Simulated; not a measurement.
**WSi2: single-point calculation**

The run: single-point calculation of WSi2 (slab, 6 atoms in the cell). Method and program: DFT PBE, scalar-relativistic, plane waves, PAW, PAW set soft_1, no spin polarisation.

The structure derives from an entry of the Crystallography Open Database. Figures and captions count atoms from 1; the log counts them from 0 in places.

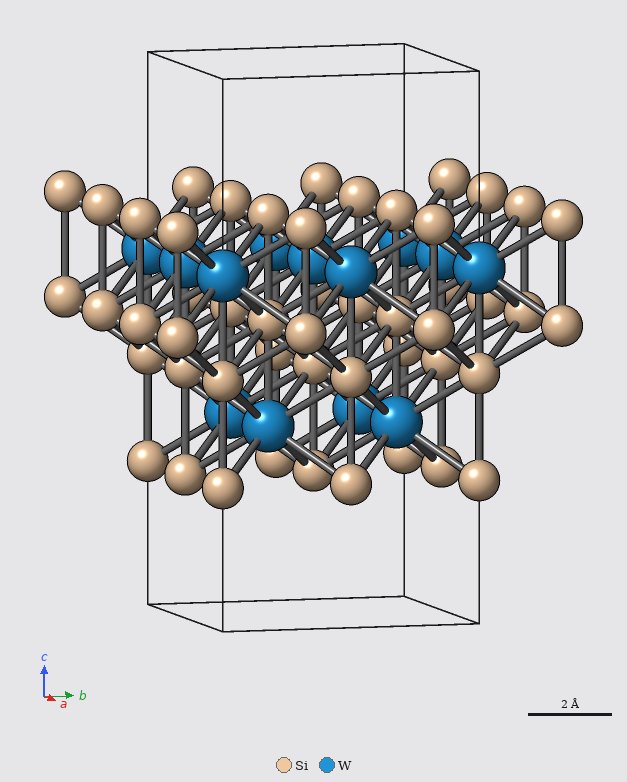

*The input geometry (ball-and-stick view of the 2 × 2 repeat of the cell, with the vacuum cut short, seen slightly off an axis; bonded neighbours outside the cell are drawn too). An atom can appear more than once, as a periodic image.*

**Key numbers**

```json
{"quantity": "outcome", "value": "converged"}
{"quantity": "electrons treated", "value": "44"}
{"quantity": "free energy", "value": "−23313.9495 eV"}
{"quantity": "work function, top face", "value": "4.52 eV"}
{"quantity": "work function, bottom face", "value": "4.53 eV"}
{"quantity": "Fermi energy", "value": "2.470 eV"}
{"quantity": "gap on the k-point mesh", "value": "none (metallic)"}
{"quantity": "work function (upper face)", "value": "4.52 eV"}
{"quantity": "largest force (length of the vector)", "value": "0.346 eV/Å"}
{"quantity": "hardware", "value": "1 thread of AMD EPYC (Zen 3), 32 GiB of memory available, shared host"}
{"quantity": "wall time", "value": "12 s"}
{"quantity": "peak memory", "value": "0.48 GiB"}
```

**Remarks**

Warnings of the run: the exchange-correlation potential is rough where the density is thin. Spin–orbit coupling is left out, which matters for W.

**Input file**
```yaml
crystal:
  lattice:
    - [3.2292919633, 0.0, 0.0]
    - [0.0, 3.2292919633, 0.0]
    - [0.0, 0.0, 23.4372962574]
  atoms:
    - { symbol: Si, position: [0.0, 0.0, 0.1706681503] }
    - { symbol: W, position: [0.5, 0.5, 0.2261973588] }
    - { symbol: Si, position: [0.0, 0.0, 0.2817265674] }
    - { symbol: Si, position: [0.5, 0.5, 0.3360338627] }
    - { symbol: W, position: [0.0, 0.0, 0.3910963498] }
    - { symbol: Si, position: [0.5, 0.5, 0.4453285116] }
basis:
  ecutwfc: 420
kpoints:
  mp_grid: { grid: [8, 8, 1] }
hamiltonian:
  xc: pbe
  pseudopotentials: { kind: paw, paw: { folder: soft_1 } }
scf:
  occupations: { method: gaussian, width: 0.1 }
output:
  forces: true
  eigenvalues: true
  write_density: true
  write_potential: true
  elf: true
  volumetric_format: npy
efield:
  axis: 3
  dipole_correction: true
  ramp_width: 0.04
```

Launch command:
```bash
dft run input.yaml --threads 1 --pin off --max-ram 3072MiB --backend cpu --events-out ev --progress --plain --runs-dir out
```

**Log**
```
Engine: dft, x86_64-unknown-linux-gnu
Pseudopotentials: kind: paw
Pseudopotential: Si, paw, valence charge 4, recommended cutoff 420 eV (normal), [file]
Pseudopotential: W, paw, valence charge 14, recommended cutoff 420 eV (normal), [file]
Functional definition: PBE
  parameter kappa = 0.804
  parameter beta = 0.06672455060314922
  exchange = pbe_x(kappa = kappa, mu = beta*pi^2/3)
  correlation = pbe_c(beta = beta)
Crystal: 6 atoms, lattice volume = 244.412 Å³
Basis set: ecut = 420 eV, 4799 PW (Γ), exchange–correlation on 48×48×320 points (8 copies of the dense FFT grid, shifted against one another)
Bands: 28, of which v1, the nominal top of the filled ones, is band 22 counted from 1 (21 counted from 0)
Symmetry: 8 space group operations
Space group: P4mm (ITA 99), of the structure as read, at distance tolerance 6.3e-5 Å
k-points: 15 of 64
Non-local potential: Si, projectors of the file, l = 0: 2, l = 1: 2, l = 2: 1
Non-local potential: W, projectors of the file, l = 0: 3, l = 1: 2, l = 2: 2, l = 3: 1
PAW form: soft (Blöchl's): semilocal exchange-correlation on the pseudo side does not see the compensation charge
PAW one-centre angular grid: Si, 110 points (default); XC on 64 Gauss nodes
PAW one-centre angular grid: W, 590 points (default); XC on 64 Gauss nodes
Initial density: superposition of atomic densities (neutral atoms: chi_scale 0, normalization atom)
Initial wavefunctions: pseudopotential atomic-orbital guess
Functional: x = pbe(κ = 0.804, μ = 0.2195149727645171), c = pbe(β = 0.06672455060314922)
SCF iter   1: F=—  HF=-23315.626462 eV  |F-HF|=—  |Δ(HF+E_count)|=         —  Δρ=2.86e-2  dr2=1.23e1  ethr=3.10e-3  p=-0.000 e·Å  D=-1.95e-7 V/Å  ΔV_dip=0.00 eV  dr2_dipole=2.34e-3  V_vac-E_F(+/−)=6.78/6.78 eV  ⟨swp⟩=11.1  Hψ=2787  notcnv=0
efield: sawtooth ramp at fractional position 0.7880 (placed from the atoms, in the widest stretch of the axis that holds none; the zero of the levels goes with the place), width 0.0400; the density the first Hamiltonian is built on has a dipole p = -0.000 e·Å; the dipole correction subtracts the counter field D = -1.95e-7 V/Å, which shifts the + side's vacuum level by +0.00 eV against the − side's; the planar-averaged density in the ramp window peaks in size at 3.4e-7 e/Å³
preconditioner: auto → LDOS  [insulator: Δε(μ)=0.410 eV  Ē_g=6.875 eV  σ=0.100 eV  W_gap=0.74  n_scr=34 (ndim 8)  ℏωp=12.6 eV  f_vac=0.554  D(μ)=1.43/eV (n_scr^D=6)  ε∞_Penn≈4.3  β→1.0]
SCF iter   2: F=—  HF=-23314.908186 eV  |F-HF|=—  |Δ(HF+E_count)|=   7.18e-1  Δρ=2.04e-2  dr2=1.06e1  ethr=3.10e-3  p=0.002 e·Å  D=1.57e-3 V/Å  ΔV_dip=-0.04 eV  dr2_dipole=5.25e-2  V_vac-E_F(+/−)=3.80/3.84 eV  ⟨swp⟩=4.3  Hψ=1105  notcnv=0  defer=17
SCF iter   3: F=—  HF=-23313.973137 eV  |F-HF|=—  |Δ(HF+E_count)|=   9.35e-1  Δρ=4.81e-3  dr2=2.47e-1  ethr=3.10e-3  p=0.001 e·Å  D=7.09e-4 V/Å  ΔV_dip=-0.02 eV  dr2_dipole=5.89e-3  V_vac-E_F(+/−)=4.98/5.00 eV  ⟨swp⟩=4.5  Hψ=1133  notcnv=0  defer=13
SCF iter   4: F=—  HF=-23313.951651 eV  |F-HF|=—  |Δ(HF+E_count)|=   2.15e-2  Δρ=1.50e-3  dr2=1.69e-2  ethr=5.61e-4  p=0.001 e·Å  D=3.82e-4 V/Å  ΔV_dip=-0.01 eV  dr2_dipole=1.11e-3  V_vac-E_F(+/−)=4.74/4.74 eV  ⟨swp⟩=2.6  Hψ=736  notcnv=0  defer=14
SCF iter   5: F=—  HF=-23313.949177 eV  |F-HF|=—  |Δ(HF+E_count)|=   2.47e-3  Δρ=5.11e-4  dr2=1.15e-3  ethr=3.83e-5  p=0.000 e·Å  D=1.49e-4 V/Å  ΔV_dip=-0.00 eV  dr2_dipole=8.50e-5  V_vac-E_F(+/−)=4.57/4.58 eV  ⟨swp⟩=2.4  Hψ=667  notcnv=0  defer=14
SCF iter   6: F=—  HF=-23313.949353 eV  |F-HF|=—  |Δ(HF+E_count)|=   1.76e-4  Δρ=1.29e-4  dr2=6.84e-5  ethr=2.60e-6  p=0.000 e·Å  D=2.87e-4 V/Å  ΔV_dip=-0.01 eV  dr2_dipole=1.08e-6  V_vac-E_F(+/−)=4.54/4.55 eV  ⟨swp⟩=2.4  Hψ=640  notcnv=0  defer=14
SCF iter   7: F=—  HF=-23313.949452 eV  |F-HF|=—  |Δ(HF+E_count)|=   9.85e-5  Δρ=3.46e-5  dr2=4.91e-6  ethr=1.55e-7  p=0.001 e·Å  D=3.70e-4 V/Å  ΔV_dip=-0.01 eV  dr2_dipole=9.53e-8  V_vac-E_F(+/−)=4.53/4.54 eV  ⟨swp⟩=2.3  Hψ=686  notcnv=0  defer=14
SCF iter   8: F=—  HF=-23313.949454 eV  |F-HF|=—  |Δ(HF+E_count)|=   2.27e-6  Δρ=8.46e-6  dr2=5.03e-7  ethr=1.12e-8  p=0.001 e·Å  D=4.17e-4 V/Å  ΔV_dip=-0.01 eV  dr2_dipole=9.16e-8  V_vac-E_F(+/−)=4.52/4.53 eV  ⟨swp⟩=3.1  Hψ=772  notcnv=0  defer=14
SCF iter   9: F=-23313.949454 eV  HF=-23313.949454 eV  |F-HF|=5.23e-8  |Δ(HF+E_count)|=   2.31e-7  Δρ=2.54e-6  dr2=2.54e-8  ethr=2.27e-10  p=0.001 e·Å  D=4.22e-4 V/Å  ΔV_dip=-0.01 eV  dr2_dipole=1.50e-9  V_vac-E_F(+/−)=4.52/4.53 eV  ⟨swp⟩=21.3  Hψ=4365  notcnv=0
SCF 1 converged in 9 iterations: F = -23313.949454 eV  dr2 = 2.54e-8
  greatest PAW one-centre occupation: 0.999 electrons in one spin orbital (limit 2), on the W atom at site 1 (counted from 0), in its partial waves of l = 0
```

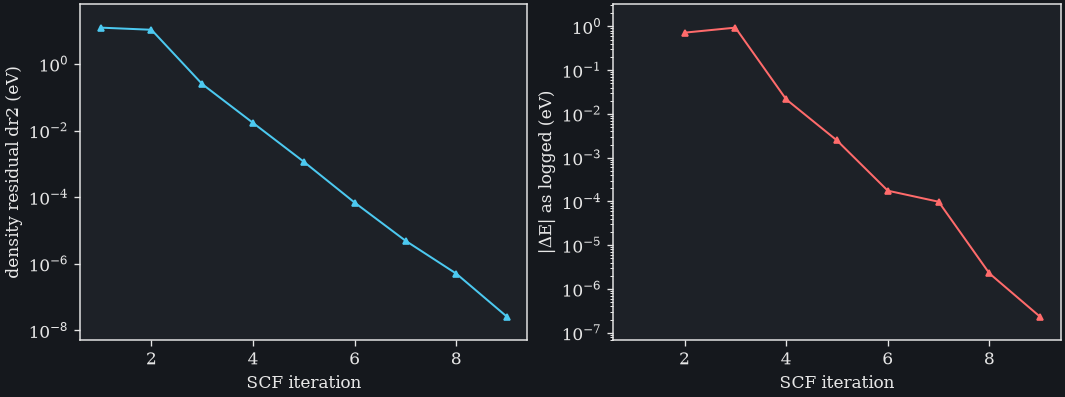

*Convergence of the self-consistent field: density residual dr2 and size of the energy change against the SCF iteration.*

The residual falls at every step.

```
WARN: The output density's exchange-correlation potential varies sharply where the density is thin. Do not read a vacuum level from v_tot or v_xc, or from such a field of the output density. On a cell that repeats whose density bears no net charge and no dipole along the vacuum's axis use v_es (v_loc + v_h of the components); under efield.dipole_correction with no amplitude use v_es + v_field, which holds any external_charges[].barrier, or the levels of the report's work_function block, which leave it out; under a non-zero efield.amplitude the vacuum is tilted and has no level; on a cell that repeats and bears such a dipole with no correction it is tilted too, and efield.dipole_correction with no amplitude gives each side of its ramp a level where efield: is served; in a cell that repeats whose density bears a net charge (total_charge, or a fill off its count) it is curved and has none; of a slab under crystal.periodic whose density bears no net charge use v_es, which has a level on each side, short of where the two are joined; of another it falls or rises all the way out and has none; of a slab beside external_charges read slab_vacuum_level instead, which it has where they leave it neutral. The grid or the basis barely resolves most such structure, and the values can differ between equally converged runs; as a rule a tighter scf.convergence.dr2_threshold does not remove it. Where the density itself ripples (under the LDA too) a higher basis.ecutwfc lessens it. The files hold the spikes' plane waves up to the density's cutoff. Files: v_tot_of_output_density and the like, and their columns of v_z.tsv (output.write_potential); v_xc_of_output_density and the like, and their columns of v_comp_z.tsv (output.write_potential_components). Measured: with its Gaussian average of σ = 0.25 Å subtracted twice, the exchange-correlation potential is over 0.1 eV at 1 of the grid points where the equally averaged density (valence and model cores) is under 1e-3 e/Å³, and 0.113 eV at the most among them, at an averaged density of 2.8e-9 e/Å³. The input density's (outcome.potential() and, of a run that writes arrays, v_tot and v_xc) is over 0.1 eV, so measured, at 268 points of its own thin density, 0.181 eV at the most. See output.write_potential in the manual, Limitations
SCF converged after 9 iterations
Free energy (F): -23313.949454 eV
Harris-Foulkes:  -23313.949454 eV  (|F-HF|=5.23e-8)
Internal energy: -23313.931102 eV  (E = F + TS)
E sigma→0 (E₀):  -23313.940278 eV
Entropy (-TS):   -0.018352 eV (-3.059 meV/atom)
Fermi energy:    2.469666 eV
Dipole field:    D = 0.000375 V/Å  (p = 0.000506 e·Å, saw-weighted, corrected)
Work function:   Φ+ = 4.5235 eV   Φ− = 4.5323 eV
Levels:          The Fermi level and band energies are counted from a zero that moves with the ramp; work functions are not
--- Per-component energies (eV) ---
  E_band       = -767.437738
  E_kinetic    = 1014.357412
  E_local      = -32497.157379  (includes V_loc(G=0)·N_el)
  E_nonlocal   = 38.373982
  E_hartree    = 15831.868368
  E_xc         = -763.885333
  E_vxc        = -657.332049  (∫ρ·V_xc dr)
  E_paw        = -19200.604669  (= ΣΔE_a)
  E_vpaw       = -329.407763  (= ΣTr[D̂ρ^β])
  E_aug_tail   = 0.000430  (compensation charges beyond the density's cutoff)
  E_efield     = 0.000000  (sawtooth field / dipole correction)
  E_vefield    = -0.000221  (∫n·V_field dr)
  E_ewald      = 12263.116086
  E_smearing   = -0.018352  (= −TS)
  E_closure    = 0.000000  (closes the sum)
  Σ components = -23313.949454   (vs F -23313.949454, Δ=0.00e0)
--- Forces (eV/Å), atoms counted from 1 ---
  atom   1  Si    -0.00000000     0.00000000     0.34621362
  atom   2  W      0.00000000     0.00000000    -0.05068457
  atom   3  Si    -0.00000000     0.00000000    -0.26548818
  atom   4  Si     0.00000000     0.00000000     0.01633482
  atom   5  W     -0.00000000     0.00000000     0.03139257
  atom   6  Si     0.00000000     0.00000000    -0.07772684
  max |Σ_I F_I| component: 4.14e-5 eV/Å
--- Band table (eV; the first three rows and the last of 15) ---
  k-point 0: bands = ["-71.1869", "-71.1804", "-35.4564", "-35.4431", "-35.4162", "-35.4162", "-35.4085", "-35.4085", "-10.7425", "-8.7282", "-6.9289", "-3.8734", "-2.6112", "-0.9296", "-0.6261", "0.2704", "0.2704", "0.5571", "1.9076", "1.9076", "2.9622", "3.3137", "3.4411", "3.4861", "3.4861", "3.8313", "5.1552", "5.1552"]
  k-point 1: bands = ["-71.1859", "-71.1794", "-35.4530", "-35.4466", "-35.4403", "-35.4384", "-35.4133", "-35.4057", "-10.5017", "-8.4590", "-6.7617", "-3.8537", "-2.4253", "-1.4015", "-0.6615", "-0.1118", "0.3831", "0.4108", "1.5184", "1.9398", "2.2351", "2.4451", "2.9642", "3.6240", "3.7250", "4.6328", "4.7146", "6.3050"]
  k-point 2: bands = ["-71.1834", "-71.1769", "-35.5198", "-35.5111", "-35.4440", "-35.4324", "-35.4063", "-35.3988", "-9.8032", "-7.6974", "-6.2930", "-4.1815", "-2.6443", "-1.9220", "-1.2496", "-0.4546", "0.3553", "0.5013", "0.8949", "1.1075", "1.5120", "2.3465", "2.9621", "3.0961", "4.1312", "4.3609", "5.8242", "6.1236"]
  k-point 14: bands = ["-71.1731", "-71.1665", "-35.5922", "-35.5922", "-35.5830", "-35.5830", "-35.4105", "-35.4008", "-6.6875", "-6.5380", "-3.9500", "-3.9500", "-2.8895", "-2.8822", "-1.3584", "-1.3584", "-1.0096", "-1.0096", "0.4319", "0.4695", "0.5740", "0.5740", "3.4960", "3.5104", "5.5852", "5.6143", "6.1028", "6.1725"]
```

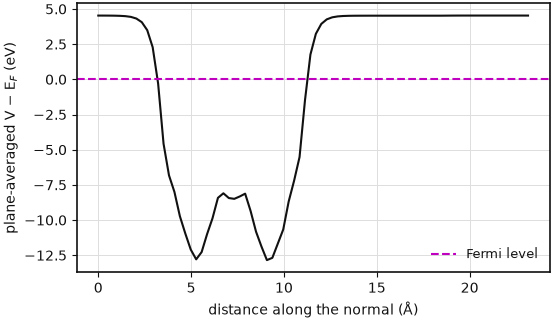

*Plane average of the electrostatic potential energy of an electron across the cell, from the Fermi level.*

The vacuum level lies 4.52 eV above the Fermi level.

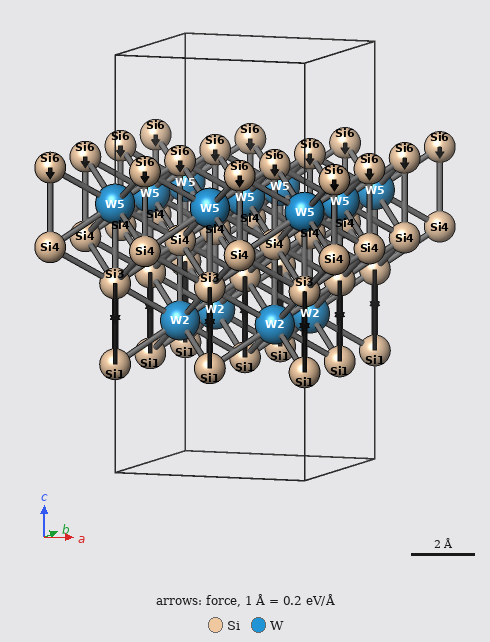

*Forces on the atoms as black arrows (ball-and-stick view of the 2 × 2 repeat of the cell, with the vacuum cut short, seen slightly off an axis; bonded neighbours outside the cell are drawn too; atoms are numbered from 1 in the order of the input); the smallest are left out.*

The largest act on Si1 (0.35 eV/Å); Si3 (0.27 eV/Å). The geometry is not a stationary point of this energy.

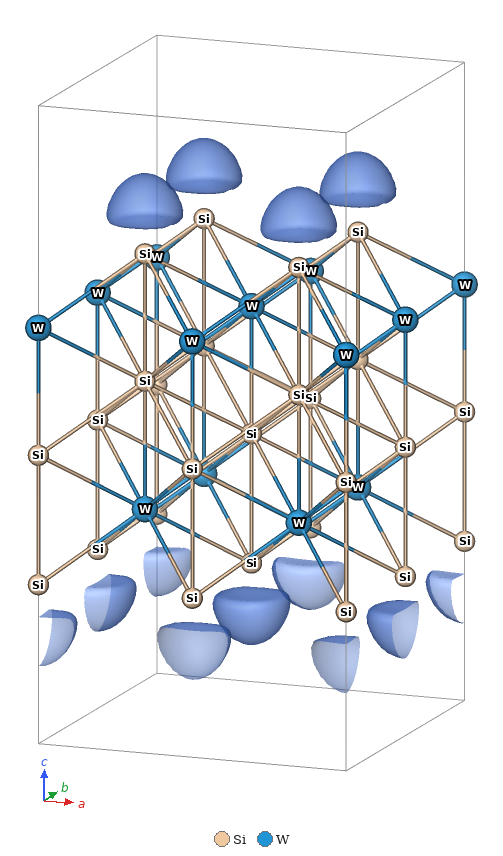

*Isosurface of the electron localisation function at 0.85 (blue), seen slightly off an axis. Core shells and regions of very low density are left out. Sticks mark near contacts.*

Values along the shortest contacts: Si–Si (2.56 Å): the ELF is about 0.45 at the midpoint. Si–W (2.56 Å): the ELF is about 0.45 at the midpoint. In a PAW calculation such maps are meaningful between the atoms, not at the nuclei.

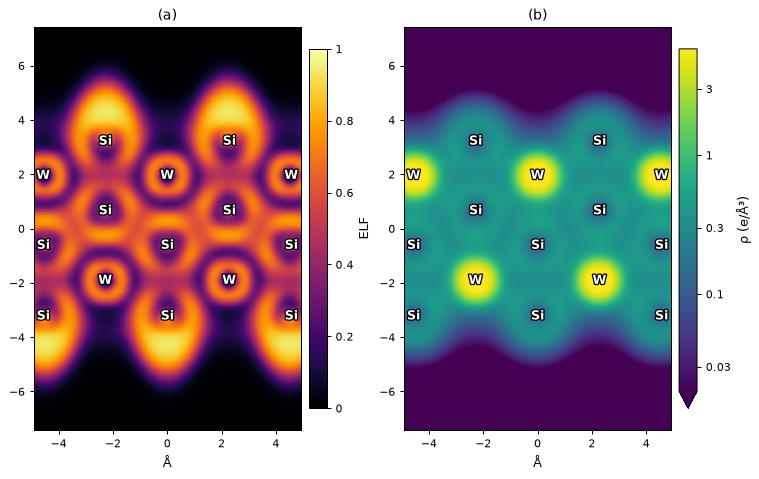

*(a) electron localisation function; (b) valence charge density (pseudo) on the (110) plane of the calculation cell, a cut from vacuum to vacuum.*

Si–Si (2.56 Å): ρ is about 0.34 e/Å³ halfway, a local maximum along the line; the ELF is about 0.45 at the midpoint. Si–W (2.56 Å): the density is about 0.47 e/Å³ at the midpoint; the ELF is about 0.45 at the midpoint. Si–Si (2.60 Å): ρ at the midpoint is about 0.33 e/Å³, a local maximum along the line; the ELF is about 0.45 at the midpoint. Si–W (2.61 Å): ρ at the midpoint is about 0.42 e/Å³; the ELF is about 0.45 at the midpoint. The density dies away to nearly zero in the vacuum. The strong features right at W lie inside the PAW spheres (semicore, d or f shells) and say nothing about bonding.
